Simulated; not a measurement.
**V_Ca in CaO (Fm-3m), charge 0**

Wanted: the geometry of V_Ca at charge 0 in CaO (Fm-3m), and the states that it brings. We take a cell of 54 host atoms with 1 Ca taken out.

Method: plane-wave PAW DFT, r2SCAN; relaxation and single points of a defect supercell.

## Step 1: Starting point

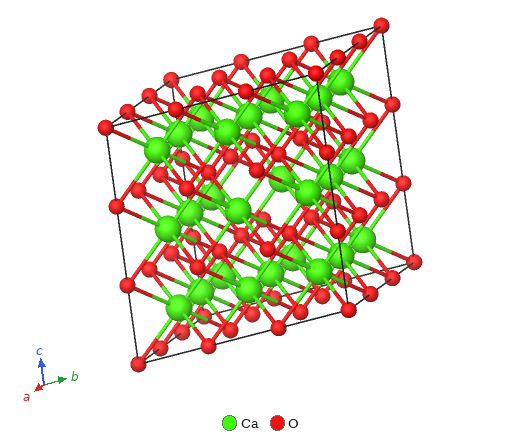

The starting structure, seen slightly off an axis (calcium green, oxygen red). Bonds to atoms that aren't drawn are left out. Some periodic images of atoms are drawn too.

The cell holds 53 atoms: 26 Ca and 27 O. Its edges and angles: a = 10.020 Å, b = 10.020 Å, c = 10.020 Å, α = 60.0°, β = 60.0°, γ = 60.0°. It derives from CaO (space group Fm-3m). Nearest the centre at fractional (0.667, 0.667, 0.333): O28 at 2.36 Å, O32 at 2.36 Å, O44 at 2.36 Å, O34 at 2.36 Å, O50 at 2.36 Å, O46 at 2.36 Å, Ca15 at 3.34 Å, Ca39 at 3.34 Å.

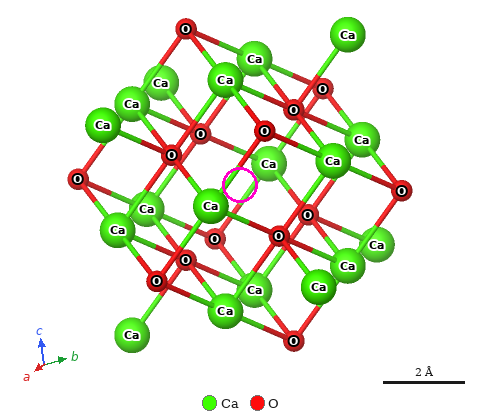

The atoms within 5 Å of the centre. A ring marks the centre wherever it is empty.

Screening for the image-charge correction: ε∞ = 3.85, ε0 = 16.67, computed on the host (DFPT, PBEsol, on the r2SCAN cell), and a cell off the functional's own equilibrium shifts the ionic part.

The relaxed host is scaled by −1.5 % along all axes; the dielectric constants are those of the unstrained host.

The cell's shortest repeat is 10.0 Å.

The total moment is held at 2 μB.

## Step 2: Relaxation, r2SCAN

Each atom starts 0.05 Å or so off its site in a random direction: a symmetric start keeps its symmetry, and would miss off-centre moves and Jahn–Teller distortions. Forces are taken at one point at (¼, ¼, ¼). The moment is locked at 2 μB to get this spin state; other moments, where tried, are runs of their own.

The input, q0_M2.relax/input.yaml:

```yaml
crystal:
  lattice:
    - [0.0, 7.085181, 7.085181]
    - [7.085181, 0.0, 7.085181]
    - [7.085181, 7.085181, 0.0]
  atoms:
    - { symbol: Ca, position: [0.0, 0.0, 0.0] }
    - { symbol: O, position: [0.16666667, 0.16666667, 0.16666667] }
    - { symbol: Ca, position: [0.0, 0.0, 0.33333333] }
    - { symbol: O, position: [0.16666667, 0.16666667, 0.5] }
    - { symbol: Ca, position: [0.0, 0.0, 0.66666667] }
    - { symbol: O, position: [0.16666667, 0.16666667, 0.83333333] }
    - { symbol: Ca, position: [0.0, 0.33333333, 0.0] }
    - { symbol: O, position: [0.16666667, 0.5, 0.16666667] }
    - { symbol: Ca, position: [0.0, 0.33333333, 0.33333333] }
    - { symbol: O, position: [0.16666667, 0.5, 0.5] }
    - { symbol: Ca, position: [0.0, 0.33333333, 0.66666667] }
    - { symbol: O, position: [0.16666667, 0.5, 0.83333333] }
    - { symbol: Ca, position: [0.0, 0.66666667, 0.0] }
    - { symbol: O, position: [0.16666667, 0.83333333, 0.16666667] }
    - { symbol: Ca, position: [0.0, 0.66666667, 0.33333333] }
    - { symbol: O, position: [0.16666667, 0.83333333, 0.5] }
    - { symbol: Ca, position: [0.0, 0.66666667, 0.66666667] }
    - { symbol: O, position: [0.16666667, 0.83333333, 0.83333333] }
    - { symbol: Ca, position: [0.33333333, 0.0, 0.0] }
    - { symbol: O, position: [0.5, 0.16666667, 0.16666667] }
    - { symbol: Ca, position: [0.33333333, 0.0, 0.33333333] }
    - { symbol: O, position: [0.5, 0.16666667, 0.5] }
    - { symbol: Ca, position: [0.33333333, 0.0, 0.66666667] }
    - { symbol: O, position: [0.5, 0.16666667, 0.83333333] }
    - { symbol: Ca, position: [0.33333333, 0.33333333, 0.0] }
    - { symbol: O, position: [0.5, 0.5, 0.16666667] }
    - { symbol: Ca, position: [0.33333333, 0.33333333, 0.33333333] }
    - { symbol: O, position: [0.5, 0.5, 0.5] }
    - { symbol: Ca, position: [0.33333333, 0.33333333, 0.66666667] }
    - { symbol: O, position: [0.5, 0.5, 0.83333333] }
    - { symbol: Ca, position: [0.33333333, 0.66666667, 0.0] }
    - { symbol: O, position: [0.5, 0.83333333, 0.16666667] }
    - { symbol: Ca, position: [0.33333333, 0.66666667, 0.33333333] }
    - { symbol: O, position: [0.5, 0.83333333, 0.5] }
    - { symbol: Ca, position: [0.33333333, 0.66666667, 0.66666667] }
    - { symbol: O, position: [0.5, 0.83333333, 0.83333333] }
    - { symbol: Ca, position: [0.66666667, 0.0, 0.0] }
    - { symbol: O, position: [0.83333333, 0.16666667, 0.16666667] }
    - { symbol: Ca, position: [0.66666667, 0.0, 0.33333333] }
    - { symbol: O, position: [0.83333333, 0.16666667, 0.5] }
    - { symbol: Ca, position: [0.66666667, 0.0, 0.66666667] }
    - { symbol: O, position: [0.83333333, 0.16666667, 0.83333333] }
    - { symbol: Ca, position: [0.66666667, 0.33333333, 0.0] }
    - { symbol: O, position: [0.83333333, 0.5, 0.16666667] }
    - { symbol: Ca, position: [0.66666667, 0.33333333, 0.33333333] }
    - { symbol: O, position: [0.83333333, 0.5, 0.5] }
    - { symbol: Ca, position: [0.66666667, 0.33333333, 0.66666667] }
    - { symbol: O, position: [0.83333333, 0.5, 0.83333333] }
    - { symbol: Ca, position: [0.66666667, 0.66666667, 0.0] }
    - { symbol: O, position: [0.83333333, 0.83333333, 0.16666667] }
    - { symbol: O, position: [0.83333333, 0.83333333, 0.5] }
    - { symbol: Ca, position: [0.66666667, 0.66666667, 0.66666667] }
    - { symbol: O, position: [0.83333333, 0.83333333, 0.83333333] }
  host:
    repeats: [3, 3, 3]
    atoms:
      - { symbol: Ca, position: [0.0, 0.0, 0.0] }
      - { symbol: O, position: [0.5, 0.5, 0.5] }
basis:
  ecutwfc: 500
  xc_grid: 2
hamiltonian:
  xc: r2scan
  pseudopotentials: { kind: paw, paw: { folder: soft_1 } }
kpoints:
  mp_grid: { grid: [1, 1, 1], shift: [0.25, 0.25, 0.25] }
magnetization:
  spin_polarized: true
  initial_magnetization: 2
  spin_locking: { lock_magnetization: hard }
scf:
  occupations: { method: fixed }
  max_iter: 60
output:
  forces: true
  charged_corrections:
    epsilon: 3.85
    static_epsilon: 16.67
    defect_position: [0.666667, 0.666667, 0.333333]
relax:
  f_tol: 0.02
  max_steps: 80
  random_displacement: { amplitude: 0.05, seed: 3790 }
checkpoint:
  write: "../q0_M2.relax.run"
  compress: false
  write_wavefunctions: true
  write_every: 100000
```

Command:

```bash
> dft run input.yaml --threads 4 --pin off --max-ram 15073MiB --backend cpu --events-out ev --progress --plain --runs-dir out
```

Numbers of over 12 decimals in the logs are rounded to 6 here.

Log:

```text
[... repeated set-up lines and file paths are left out, and long positions are rounded to six places ...]
Warning: This run holds its total moment fixed (magnetization.spin_locking.lock_magnetization: hard) and mixes its density by anderson or broyden (scf.mixing.algorithm, typed or taken by auto). [...]
Engine: dft, aarch64-unknown-linux-gnu
Pseudopotentials: kind: paw
Pseudopotential: Ca, paw, valence charge 10, recommended cutoff 500 eV (meta_gga), soft_1/Ca.paw
Pseudopotential: O, paw, valence charge 6, recommended cutoff 500 eV (meta_gga), soft_1/O.paw
Functional definition: r2SCAN
  parameter k0 = 0.174
  parameter k1 = 0.065
  parameter a1 = 4.9479
  exchange = r2scan_x(k0 = k0, k1 = k1, a1 = a1)
  correlation = r2scan_c
Crystal: 53 atoms, lattice volume = 711.349 Å³
Basis set: ecut = 500 eV, 18149 PW (Γ), exchange–correlation on 150×150×150 points (8 copies of the dense FFT grid, shifted against one another)
Bands: 265, of which v1, the nominal top of the filled ones, is band 211 counted from 1 (210 counted from 0)
Symmetry: 1 space group operations
k-points: 1
Non-local potential: Ca, projectors of the file, l = 0: 3, l = 1: 2, l = 2: 2
Non-local potential: O, projectors of the file, l = 0: 2, l = 1: 2, l = 2: 1
PAW form: soft (Blöchl's): semilocal exchange-correlation on the pseudo side does not see the compensation charge
PAW frozen core: Ca, regenerated for the run's functional (the file was generated under x = pbe(κ = 0.804, μ = 0.219515), c = pbe(β = 0.066725))
PAW frozen core: O, regenerated for the run's functional (the file was generated under x = pbe(κ = 0.804, μ = 0.219515), c = pbe(β = 0.066725))
PAW one-centre angular grid: Ca, 302 points (default); XC on 160 Gauss nodes
PAW one-centre angular grid: O, 302 points (default); XC on 160 Gauss nodes
Initial density: superposition of atomic densities (chi_scale 0.1, normalization cell, long waves kept (reshape's long-wave potential 0.26 eV rms))
Starting moments: Σ|m| = 2 μB on 53 of 53 sites
Initial wavefunctions: pseudopotential atomic-orbital guess
Functional: x = r2scan, c = r2scan; τ floored in thin density (d = 2e-4 eV/Å³)
SCF iter   1: F=—  HF=-62814.204656 eV  |F-HF|=—  |Δ(HF+E_count)|=         —  Δρ=5.08e-2 (↑4.24e-2 ↓5.08e-2)  dr2=6.21e1  dr2_τ=4.16e-1  dr2_m=5.72e-1  M=2.000 μB ∫|m|=2.141 μB  β_m=1.20  ethr=3.10e-3  ⟨swp⟩=5.0  Hψ=1648  notcnv=0  defer=106
preconditioner: auto → Resta (q_TF=auto, 2.501 Å⁻¹)  ε∞=3.1  [insulator: Δε(μ)=0.076 eV  Ē_g=18.360 eV  n_scr=168 (ndim 8)  ℏωp=26.8 eV  f_vac=0.001  ε∞_Penn≈3.1]
spin=Collinear: Resta preconditioning applied to the charge; magnetization (m = ρ↑ − ρ↓) channel mixes plain (no charge-response kernel on spin).
SCF iter   2: F=—  HF=-62807.147339 eV  |F-HF|=—  |Δ(HF+E_count)|=    7.06e0  Δρ=2.02e-2 (↑1.99e-2 ↓2.02e-2)  dr2=1.31e1  dr2_τ=2.32e-1  dr2_m=2.90e-2  M=2.000 μB ∫|m|=2.290 μB  β_m=1.20  ethr=3.10e-3  ⟨swp⟩=3.5  Hψ=1277  notcnv=0  defer=106  κ⁻¹=1.0e0(r=1)
SCF iter   3: F=—  HF=-62806.490643 eV  |F-HF|=—  |Δ(HF+E_count)|=   6.57e-1  Δρ=1.57e-2 (↑1.26e-2 ↓1.57e-2)  dr2=6.38e0  dr2_τ=6.57e-2  dr2_m=1.45e-1  M=2.000 μB ∫|m|=2.302 μB  β_m=1.20  ethr=3.09e-3  ⟨swp⟩=5.0  Hψ=774  notcnv=0  defer=103  κ⁻¹=6.4e-2(r=2)
SCF iter   4: F=—  HF=-62806.952646 eV  |F-HF|=—  |Δ(HF+E_count)|=   4.62e-1  Δρ=1.11e-2 (↑8.79e-3 ↓1.11e-2)  dr2=2.48e0  dr2_τ=4.58e-2  dr2_m=1.62e-1  M=2.000 μB ∫|m|=2.316 μB  β_m=1.20  ethr=1.51e-3  ⟨swp⟩=2.5  Hψ=696  notcnv=0  defer=103  κ⁻¹=6.1e-2(r=3)
SCF iter   5: F=—  HF=-62807.529512 eV  |F-HF|=—  |Δ(HF+E_count)|=   5.77e-1  Δρ=2.00e-2 (↑4.82e-3 ↓2.00e-2)  dr2=4.57e0  dr2_τ=8.09e-2  dr2_m=6.29e-1  M=2.000 μB ∫|m|=2.430 μB  β_m=1.20  ethr=5.88e-4  ⟨swp⟩=2.5  Hψ=756  notcnv=0  defer=104  κ⁻¹=2.2e-2(r=4)
SCF iter   6: F=—  HF=-62807.482184 eV  |F-HF|=—  |Δ(HF+E_count)|=   4.73e-2  Δρ=9.32e-3 (↑3.61e-3 ↓9.32e-3)  dr2=1.10e0  dr2_τ=1.75e-2  dr2_m=1.24e-1  M=2.000 μB ∫|m|=2.341 μB  β_m=1.20  ethr=5.88e-4  ⟨swp⟩=2.0  Hψ=613  notcnv=0  defer=104  κ⁻¹=7.4e-3(r=5)
SCF iter   7: F=—  HF=-62807.509334 eV  |F-HF|=—  |Δ(HF+E_count)|=   2.72e-2  Δρ=4.64e-3 (↑2.59e-3 ↓4.64e-3)  dr2=2.82e-1  dr2_τ=5.72e-3  dr2_m=2.58e-2  M=2.000 μB ∫|m|=2.334 μB  β_m=1.20  ethr=2.60e-4  ⟨swp⟩=2.0  Hψ=577  notcnv=0  defer=104  κ⁻¹=3.7e-3(r=6)
SCF iter   8: F=—  HF=-62807.537228 eV  |F-HF|=—  |Δ(HF+E_count)|=   2.79e-2  Δρ=7.94e-3 (↑1.94e-3 ↓7.94e-3)  dr2=7.22e-1  dr2_τ=1.22e-2  dr2_m=9.59e-2  M=2.000 μB ∫|m|=2.347 μB  β_m=1.20  ethr=6.69e-5  ⟨swp⟩=3.0  Hψ=579  notcnv=0  defer=104  κ⁻¹=2.0e-3(r=7)
SCF iter   9: F=—  HF=-62807.531331 eV  |F-HF|=—  |Δ(HF+E_count)|=   5.90e-3  Δρ=4.02e-3 (↑1.37e-3 ↓4.02e-3)  dr2=1.85e-1  dr2_τ=3.33e-3  dr2_m=2.34e-2  M=2.000 μB ∫|m|=2.339 μB  β_m=1.20  ethr=6.69e-5  ⟨swp⟩=2.5  Hψ=566  notcnv=0  defer=104  κ⁻¹=5.1e-4(r=8)
SCF iter  10: F=—  HF=-62807.533119 eV  |F-HF|=—  |Δ(HF+E_count)|=   1.79e-3  Δρ=2.36e-3 (↑7.49e-4 ↓2.36e-3)  dr2=6.41e-2  dr2_τ=1.11e-3  dr2_m=8.51e-3  M=2.000 μB ∫|m|=2.343 μB  β_m=1.20  ethr=4.38e-5  ⟨swp⟩=2.0  Hψ=541  notcnv=0  defer=104  κ⁻¹=1.2e-3(r=8)
[...]
SCF 1 converged in 20 iterations: F = -62807.535385 eV  dr2 = 1.32e-6
  greatest PAW one-centre occupation: 0.995 electrons in one spin orbital (limit 2), on the Ca atom at site 10 (counted from 0), in its partial waves of l = 0
relax step   1: F+E_penalty+E_count = -62807.53538532 eV  Δ(F+E_penalty+E_count) = +0.000e0 eV  max|allowed force component| = 1.311e0 eV/Å  Δτ_max = 0.0000 Å  (20 SCF iters, dr2 threshold 1.00e-5 eV, accepted)
[...]
relax step   2: F+E_penalty+E_count = -62808.60122876 eV  Δ(F+E_penalty+E_count) = -1.066e0 eV  max|allowed force component| = 6.323e-1 eV/Å  Δτ_max = 0.1969 Å  (12 SCF iters, dr2 threshold 1.00e-4 eV, accepted)
relax step   3: F+E_penalty+E_count = -62808.81124770 eV  Δ(F+E_penalty+E_count) = -2.100e-1 eV  max|allowed force component| = 5.051e-2 eV/Å  Δτ_max = 0.0483 Å  (10 SCF iters, dr2 threshold 2.50e-5 eV, accepted)
[...]
relax step   4: F+E_penalty+E_count = -62808.81267253 eV  Δ(F+E_penalty+E_count) = -1.425e-3 eV  max|allowed force component| = 6.282e-3 eV/Å  Δτ_max = 0.0055 Å  (12 SCF iters, accepted)
NSCF: frozen V_eff on 1 k-points
the band table was solved once a step of the walk had ended and its energy, with any forces and stress, was formed, with the checks that follow a solve (2462 applications of the Hamiltonian). They found nothing against the state; [...]
iter 1 solved again at ethr=4.52e-12 eV; its pass at ethr=3.10e-3 eV (dr2=1.91e-8 eV) is discarded
SCF iter   1: F=—  HF=-62808.812673 eV  |F-HF|=—  |Δ(HF+E_count)|=         —  Δρ=1.20e-6 (↑1.10e-6 ↓1.20e-6)  dr2=1.91e-8  dr2_τ=5.70e-10  dr2_m=3.55e-10  M=2.000 μB ∫|m|=2.393 μB  β_m=1.20  ethr=4.52e-12  ⟨swp⟩=1.0  Hψ=1472  notcnv=0
SCF iter   2: F=-62808.812673 eV  HF=-62808.812673 eV  |F-HF|=6.02e-9  |Δ(HF+E_count)|=   4.15e-9  Δρ=8.24e-7 (↑8.16e-7 ↓8.24e-7)  dr2=9.74e-9  dr2_τ=2.95e-10  dr2_m=5.58e-11  M=2.000 μB ∫|m|=2.393 μB  ethr=4.52e-12  ⟨swp⟩=2.0  Hψ=908  notcnv=0
SCF 5 converged in 2 iterations: F = -62808.812673 eV  dr2 = 9.74e-9
NSCF: frozen V_eff on 1 k-points
the band table was solved once a step of the walk had ended and its energy, with any forces and stress, was formed, with the checks that follow a solve (1775 applications of the Hamiltonian). They found nothing against the state; [...]
SCF converged after 2 iterations
Stability not checked: this state was not tested for a lower state beside it, because the mixer in use, unlike msr1, does not test its closes by its own steps (another_mixer; see scf.mixing.algorithm and scf.lower_state_search)
Magnetization: 2.0000 μB (212.0000 up, 210.0000 down)
Absolute magnetization: 2.3972 μB (∫|ρ↑−ρ↓|, with the PAW one-centre terms)
Spin contamination: 0.0080 ħ² per cell (⟨S²⟩ above its minimum at these occupations)
Per-site moments (μB) at R_I (Å): [(-0.000264676, 0.917400), (0.053960, 0.973900), (-0.00145391, 0.973874), [... 50 left out ...]
Free energy (F): -62808.812673 eV
Harris-Foulkes:  -62808.812673 eV  (|F-HF|=6.02e-9)
Internal energy: -62808.812673 eV  (E = F + TS)
E sigma→0 (E₀):  -62808.812673 eV
Fermi energy:    7.340792 (↑ 7.307645, ↓ 7.340792) eV
--- Per-component energies (eV) ---
  E_band       = -2869.811472
  E_kinetic    = 11300.749609
  E_local      = -23887.688693  (includes V_loc(G=0)·N_el)
  E_nonlocal   = 3733.355927
  E_hartree    = 8036.452000
  E_xc         = -5282.738050
  E_vxc        = -7523.030134  (∫ρ·V_xc dr)
  E_paw        = -27099.784155  (= ΣΔE_a)
  E_vpaw       = -3027.496431  (= ΣTr[D̂ρ^β])
  E_aug_tail   = 0.007514  (compensation charges beyond the density's cutoff)
  E_vtau       = 461.387584  (kinetic-family band-sum trace: ∫τ·v_τ [+ j·A + Jᵃ·Aᵃ] dr)
  E_ewald      = -29602.567110
  E_core_change = -6.599714  (= ΣΔE_core)
  E_smearing   = -0.000000  (= −TS)
  E_closure    = 0.000000  (closes the sum)
  Σ components = -62808.812673   (vs F -62808.812673, Δ=0.00e0)
--- Forces (eV/Å), atoms counted from 1 ---
  atom   1  Ca    -0.00077602    -0.00569755    -0.00150192
  atom   2  O     -0.00117591    -0.00070962     0.00369827
  [... 25 atoms left out ...]
  atom  28  O     -0.00152866     0.00127555     0.00280760
  [... 3 atoms left out ...]
  atom  32  O     -0.00042451     0.00054117     0.00025754
  [... 1 atom left out ...]
  atom  34  O      0.00178404     0.00168588     0.00011757
  atom  35  Ca     0.00218703     0.00061254     0.00231263
  [... 8 atoms left out ...]
  atom  44  O     -0.00307728     0.00072388    -0.00080198
  atom  45  Ca    -0.00232604     0.00358419     0.00075574
  atom  46  O      0.00012216     0.00242526    -0.00072840
  atom  47  Ca    -0.00022930     0.00577007     0.00422517
  [... 2 atoms left out ...]
  atom  50  O      0.00079787    -0.00017250     0.00063703
  [... 1 atom left out ...]
  atom  52  Ca    -0.00136380    -0.00221465     0.00018307
  [... 1 atom left out ...]
  max |Σ_I F_I| component: 3.10e-2 eV/Å
--- Band table (eV) ---
  k-point 0 ↑: bands = ["-31.3232", "-31.2807", "-31.2529", "-31.2506", [... 257 left out ...] "16.2172", "16.2175", "16.2895", "16.3008"]
  k-point 0 ↓: bands = ["-31.3264", "-31.2835", "-31.2561", "-31.2540", [... 257 left out ...] "16.2263", "16.2266", "16.3070", "16.3186"]
--- Relaxed structure (4 steps of the walk, 4 accepted, 0 SCFs on fresh bases) ---
  F+E_penalty+E_count = -62808.81267253 eV   max|allowed force component| = 6.282e-3 eV/Å
  atoms:
    - { symbol: Ca, position: [0.001940, 0.000737, -0.000862] }
    - { symbol: O, position: [0.167437, 0.166363, 0.166693] }
    [... 25 atoms left out ...]
    - { symbol: O, position: [0.489908, 0.488878, 0.510812] }
    [... 3 atoms left out ...]
    - { symbol: O, position: [0.489933, 0.843890, 0.155823] }
    [... 1 atom left out ...]
    - { symbol: O, position: [0.490019, 0.843908, 0.510798] }
    - { symbol: Ca, position: [0.339573, 0.666336, 0.661262] }
    [... 8 atoms left out ...]
    - { symbol: O, position: [0.844869, 0.488952, 0.155859] }
    - { symbol: Ca, position: [0.667509, 0.338333, 0.333403] }
    - { symbol: O, position: [0.844907, 0.489036, 0.510758] }
    - { symbol: Ca, position: [0.667407, 0.338485, 0.661222] }
    [... 2 atoms left out ...]
    - { symbol: O, position: [0.844932, 0.843851, 0.155898] }
    [... 1 atom left out ...]
    - { symbol: Ca, position: [0.667468, 0.666381, 0.661426] }
    [... 1 atom left out ...]
```

The job ended after 3 min (4 threads of Arm Neoverse V2, shared host; peak memory 3 GiB).

The steps of the relaxation:

```csv
step,energy less that of the first step (eV),largest force component (eV/Å)
1,0.0000,1.3105
2,-1.0658,0.6323
3,-1.2759,0.0505
4,-1.2773,0.0063
```

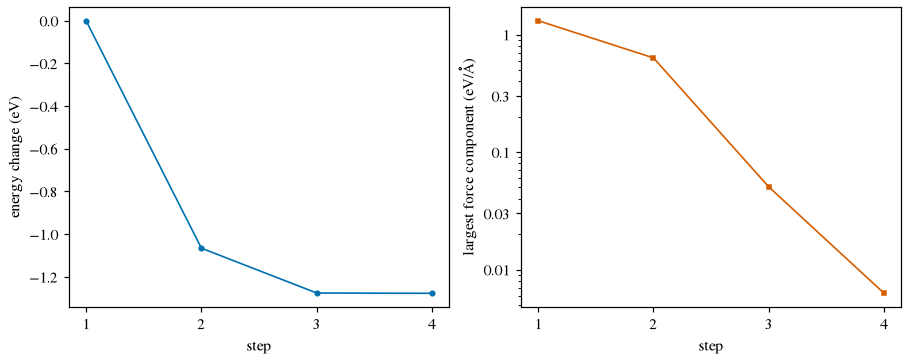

Energy and largest force along the relaxation.

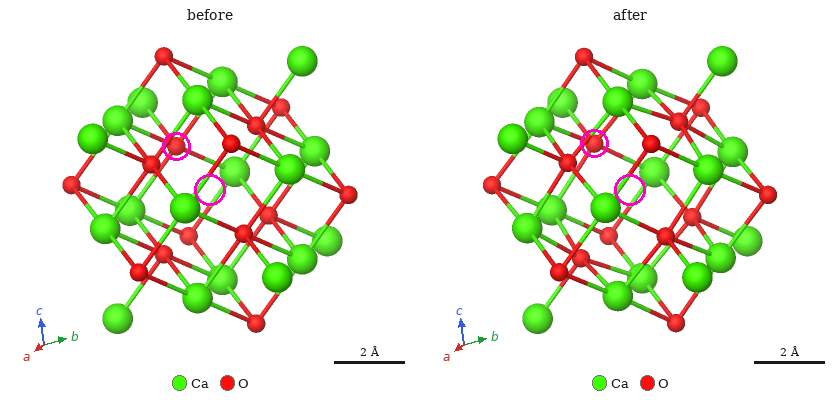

Before and after: the atoms that start within 5 Å of the centre. O28, which moves most, is ringed if it is among them. A ring with no atom in it marks the empty centre.

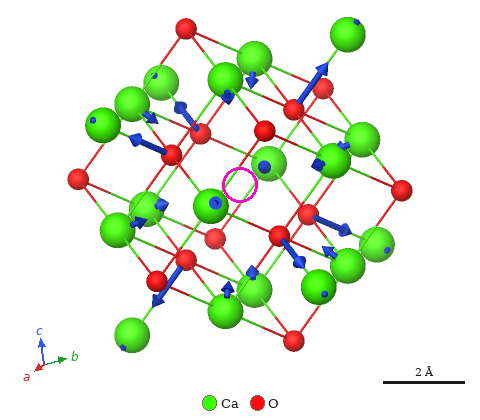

Displacements in the relaxation from the typed sites near the centre, exaggerated, the mean shift taken out; the longest in the cell stands for 0.15 Å. A ring marks the centre wherever it is empty.

The atoms that moved most (Å, from the sites as typed, ahead of the random displacement, the mean shift of all atoms taken out):

```csv
atom,dx,dy,dz,length
O28,0.000,-0.001,-0.154,0.154
O32,0.000,-0.154,0.000,0.154
O34,0.153,0.000,0.000,0.153
O44,-0.153,-0.001,0.000,0.153
O50,0.000,0.000,0.153,0.153
O46,0.001,0.152,0.000,0.152
Ca9,0.039,-0.039,0.000,0.055
Ca47,0.000,-0.039,0.038,0.054
```

The largest force component ends at 0.0063 eV/Å, within the tolerance of 0.02 eV/Å. The energy fell by 1.28 eV, counted from the randomly displaced start.

The atoms nearest to the centre after the run:

```csv
atom,distance (Å)
O32,2.510
O28,2.512
O34,2.513
O44,2.517
O50,2.518
O46,2.520
Ca33,3.280
Ca21,3.281
Ca35,3.282
Ca49,3.284
Ca37,3.285
Ca45,3.285
Ca47,3.287
Ca39,3.289
Ca13,3.290
Ca52,3.290
```

(Part 1 of 2 ends here.)

[Logs are printed without paths, hosts, clocks, repeated set-up lines and the standing remarks that a program may print on its own settings, such as how far it seeks lower states.]

[Hosts, paths, dates, database ids (printed as entryN), source tags and the programs' standing remarks are cut or masked in the printed files.]

[A defect's name tells the site on which it was built; relaxed atoms can leave that site.]

[For some hosts the program warned that the k-mesh of the response run may be too coarse for force constants and the static dielectric constant; such warnings are not shown here.]
